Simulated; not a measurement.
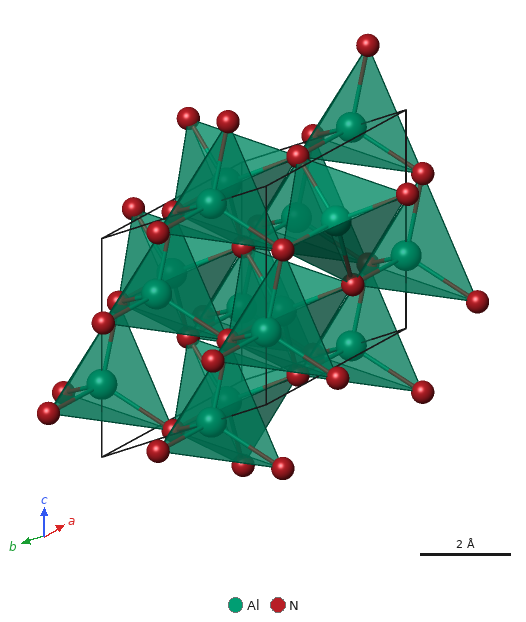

Figure 1. The structure (polyhedral view of the cell of the calculation, seen at an oblique angle; polyhedra are completed across the faces of the cell).

# Single-point calculation, with input and output: AlN

AlN (P6₃mc, 12 atoms in the cell), computed with DFT PBE, scalar-relativistic, plane waves, PAW, no spin polarisation.

The structure derives from a Materials Project entry. It belongs to a series of runs on one base structure; here: band edges sought over the zone.

**Input**
```yaml
crystal:
  lattice:
    - [0.0, 0.0, -5.0180433217]
    - [-4.6953126297, -2.7108400107, 0.0]
    - [0.0, 5.4216800214, 0.0]
  atoms:
    - { symbol: Al, position: [0.5007657741, 0.3333333333, 0.3333333333] }
    - { symbol: Al, position: [0.5007657741, 0.6666666667, 1.0] }
    - { symbol: Al, position: [0.5007657741, 1.0, 0.6666666667] }
    - { symbol: Al, position: [0.0007657741, 0.6666666667, 0.6666666667] }
    - { symbol: Al, position: [0.0007657741, 1.0, 0.3333333333] }
    - { symbol: Al, position: [0.0007657741, 0.3333333333, 1.0] }
    - { symbol: "N", position: [0.1192342259, 0.3333333333, 0.3333333333] }
    - { symbol: "N", position: [0.1192342259, 0.6666666667, 1.0] }
    - { symbol: "N", position: [0.1192342259, 1.0, 0.6666666667] }
    - { symbol: "N", position: [0.6192342259, 0.6666666667, 0.6666666667] }
    - { symbol: "N", position: [0.6192342259, 1.0, 0.3333333333] }
    - { symbol: "N", position: [0.6192342259, 0.3333333333, 1.0] }
basis:
  ecutwfc: 420
kpoints:
  mp_grid: { grid: [6, 6, 6] }
  band_path: { path: [VBM, CBM], npoints: 2 }
hamiltonian:
  xc: pbe
scf:
  occupations: { method: gaussian, width: 0.02 }
output:
  forces: true
  stress: true
  eigenvalues: true
checkpoint:
  read: start.run
  write: ck
  compress: false
  write_wavefunctions: false
  write_every: 100000
```

Launch command:
```bash
dft run input.yaml --threads 2 --pin off --max-ram 5120MiB --backend cpu --events-out ev --progress --plain --runs-dir out
```

**Log**
```
Engine: dft, x86_64-unknown-linux-gnu
Pseudopotentials: kind: paw
Pseudopotential: Al, paw, valence charge 3, recommended cutoff 420 eV (normal), Al.paw
Pseudopotential: N, paw, valence charge 5, recommended cutoff 420 eV (normal), N.paw
Functional definition: PBE
  parameter kappa = 0.804
  parameter beta = 0.06672455060314922
  exchange = pbe_x(kappa = kappa, mu = beta*pi^2/3)
  correlation = pbe_c(beta = beta)
Crystal: 12 atoms, lattice volume = 127.742 Å³
Basis set: ecut = 420 eV, 2471 PW (Γ), exchange–correlation on 72×80×80 points (8 copies of the dense FFT grid, shifted against one another)
Bands: 36, of which v1, the nominal top of the filled ones, is band 24 counted from 1 (23 counted from 0)
Symmetry: 36 space group operations
Space group: P63mc (ITA 186), of the structure as read, at distance tolerance 5.0e-5 Å
k-points: 28 of 216 (time reversal used)
Non-local potential: Al, projectors of the file, l = 0: 2, l = 1: 2, l = 2: 1
Non-local potential: N, projectors of the file, l = 0: 2, l = 1: 2, l = 2: 1
PAW form: soft (Blöchl's): semilocal exchange-correlation on the pseudo side does not see the compensation charge
PAW one-centre angular grid: Al, 110 points (default); XC on 64 Gauss nodes
PAW one-centre angular grid: N, 110 points (default); XC on 64 Gauss nodes
Initial density: read from a saved state, or passed on in memory by an earlier SCF of this step, an earlier step, the calling program or the single point that the run made first
Initial wavefunctions: pseudopotential atomic-orbital guess
Functional: x = pbe(κ = 0.804, μ = 0.2195149727645171), c = pbe(β = 0.06672455060314922)
iter 1 solved again at ethr=2.39e-8 eV; its pass at ethr=3.10e-3 eV (dr2=1.15e-5 eV) is discarded
SCF iter   1: F=—  HF=-5545.523843 eV  |F-HF|=—  |Δ(HF+E_count)|=         —  Δρ=5.70e-7  dr2=1.95e-10  ethr=2.39e-8  ⟨swp⟩=3.4  Hψ=7865  notcnv=0
eigensolver tolerance schedule: the retry pair's looser diagonalisation over-reported the residual by 58875.94 of it (diagonalisation noise at 0.83 of the residual, at the tolerance the schedule requests for it); recorded, not acted on — ethr = c·dr2/N_el stays at c = 1.0e-1
preconditioner: auto → Resta (q_TF=auto, 2.318 Å⁻¹)  ε∞=4.1  [insulator: Δε(μ)=4.034 eV  Ē_g=12.985 eV  σ=0.020 eV  W_gap=1.00  n_scr=20 (ndim 8)  ℏωp=22.8 eV  f_vac=0.000  D(μ)=0.00/eV (n_scr^D=0)  ε∞_Penn≈4.1]
SCF iter   2: F=-5545.523843 eV  HF=-5545.523843 eV  |F-HF|=4.73e-11  |Δ(HF+E_count)|=   5.10e-8  Δρ=3.12e-7  dr2=4.70e-11  ethr=1.00e-12  ⟨swp⟩=6.3  Hψ=3286  notcnv=0
SCF 1 converged in 2 iterations: F = -5545.523843 eV  dr2 = 4.70e-11
  greatest PAW one-centre occupation: 0.787 electrons in one spin orbital (limit 2), on the N atom at site 11 (counted from 0), in its partial waves of l = 0
NSCF: frozen V_eff on 28 k-points
NSCF: frozen V_eff on 28 k-points
NSCF: frozen V_eff on 28 k-points
NSCF: frozen V_eff on 8 k-points
NSCF: frozen V_eff on 3 k-points
NSCF: frozen V_eff on 3 k-points
NSCF: frozen V_eff on 3 k-points
NSCF: frozen V_eff on 3 k-points
NSCF: frozen V_eff on 3 k-points
SCF converged after 2 iterations
Free energy (F): -5545.523843 eV
Harris-Foulkes:  -5545.523843 eV  (|F-HF|=4.73e-11)
Internal energy: -5545.523843 eV  (E = F + TS)
E sigma→0 (E₀):  -5545.523843 eV
Fermi energy:    8.960180 eV
--- Per-component energies (eV) ---
  E_band       = 83.561741
  E_kinetic    = 951.960545
  E_local      = -1354.820266  (includes V_loc(G=0)·N_el)
  E_nonlocal   = 331.515408
  E_hartree    = 469.923998
  E_xc         = -609.749607
  E_vxc        = -646.139297  (∫ρ·V_xc dr)
  E_paw        = -3570.201281  (= ΣΔE_a)
  E_vpaw       = -138.803303  (= ΣTr[D̂ρ^β])
  E_aug_tail   = 0.000586  (compensation charges beyond the density's cutoff)
  E_ewald      = -1764.153226
  E_smearing   = -0.000000  (= −TS)
  E_closure    = 0.000000  (closes the sum)
  Σ components = -5545.523843   (vs F -5545.523843, Δ=0.00e0)
--- Forces (eV/Å), atoms counted from 1 ---
  atom   1  Al     0.00000000    -0.00000000    -0.00043527
  atom   2  Al     0.00000000    -0.00000000    -0.00043527
  atom   3  Al    -0.00000000    -0.00000000    -0.00043527
  atom   4  Al    -0.00000000     0.00000000    -0.00043527
  atom   5  Al    -0.00000000     0.00000000    -0.00043527
  atom   6  Al     0.00000000     0.00000000    -0.00043527
  atom   7  N      0.00000000    -0.00000000     0.00042432
  atom   8  N      0.00000000    -0.00000000     0.00042432
  atom   9  N      0.00000000    -0.00000000     0.00042432
  atom  10  N     -0.00000000     0.00000000     0.00042432
  atom  11  N     -0.00000000     0.00000000     0.00042432
  atom  12  N     -0.00000000     0.00000000     0.00042432
  max |Σ_I F_I| component: 6.57e-5 eV/Å
--- Stress (GPa, compression-positive) ---
        0.005049      -0.000000       0.000000
        0.000000       0.005049       0.000000
        0.000000      -0.000000       0.005843
  P = ⅓ Tr σ = 0.0053 GPa (0.053 kbar)
--- Band table (eV; the first three rows and the last of 28) ---
  k-point 0: bands = ["-8.1119", "-6.0341", "-5.6870", "-5.6870", "-5.6870", "-5.6870", "1.0472", "2.2290", "2.2290", "3.1951", "3.1951", "3.1951", "3.1951", "4.5378", "4.5378", "4.6029", "4.6029", "4.6029", "4.6029", "6.1012", "6.1012", "6.7406", "6.7406", "6.9432", "10.9772", "11.9948", "11.9948", "13.4568", "15.2113", "15.2113", "16.4858", "16.4858", "16.4858", "16.4858", "17.3962", "17.9790"]
  k-point 1: bands = ["-7.9967", "-6.0408", "-5.9693", "-5.9357", "-5.5434", "-5.4941", "1.1855", "2.0089", "2.2538", "2.9415", "3.1453", "3.5555", "3.7356", "3.8936", "4.0977", "4.8804", "4.9627", "5.0553", "5.2170", "5.6047", "5.8601", "6.2818", "6.6986", "6.8925", "11.5226", "12.2337", "12.2931", "13.9361", "14.6466", "14.9307", "16.0085", "16.0231", "16.6392", "16.7408", "16.9333", "17.2175"]
  k-point 2: bands = ["-7.6651", "-6.5764", "-6.1303", "-5.7979", "-5.5233", "-5.4592", "1.5905", "1.6955", "2.7032", "2.9216", "2.9634", "3.0946", "3.7695", "4.4306", "4.5223", "4.5849", "4.7948", "5.1721", "5.4872", "5.8306", "5.8406", "5.8487", "6.4817", "6.7125", "12.5862", "12.6094", "13.1375", "13.3723", "14.4308", "14.9097", "15.2875", "15.4383", "15.7916", "16.0612", "16.4966", "16.9809"]
  k-point 27: bands = ["-6.2699", "-6.2699", "-6.2699", "-6.2699", "-6.2699", "-6.2699", "2.2561", "2.2561", "2.2561", "2.2561", "2.2561", "2.2561", "5.4080", "5.4080", "5.4080", "5.4080", "5.4080", "5.4080", "5.7084", "5.7084", "5.7084", "5.7084", "5.7084", "5.7084", "12.7928", "12.7928", "12.7928", "12.7928", "12.7928", "12.7928", "16.3891", "16.3891", "16.3891", "16.3891", "16.3891", "16.3891"]
```

**Key numbers**

| quantity | value |
| --- | --- |
| outcome | converged |
| space group (tolerance 0.01 Å) | P6₃mc (186) |
| electrons treated | 48 |
| free energy | −5545.5238 eV |
| Fermi energy | 8.960 eV |
| gap on the k-point mesh | 4.03 eV |
| gap on the band path | 4.03 eV |
| pressure | 0.01 GPa |
| largest force (length of the vector) | under 0.001 eV/Å |
| hardware | 2 threads of Intel Xeon @ 2.50GHz (Skylake/Cascade Lake), 32 GiB of memory available, shared host |
| wall time | 17 s (CPU time 31 s) |
| peak memory | 0.44 GiB |
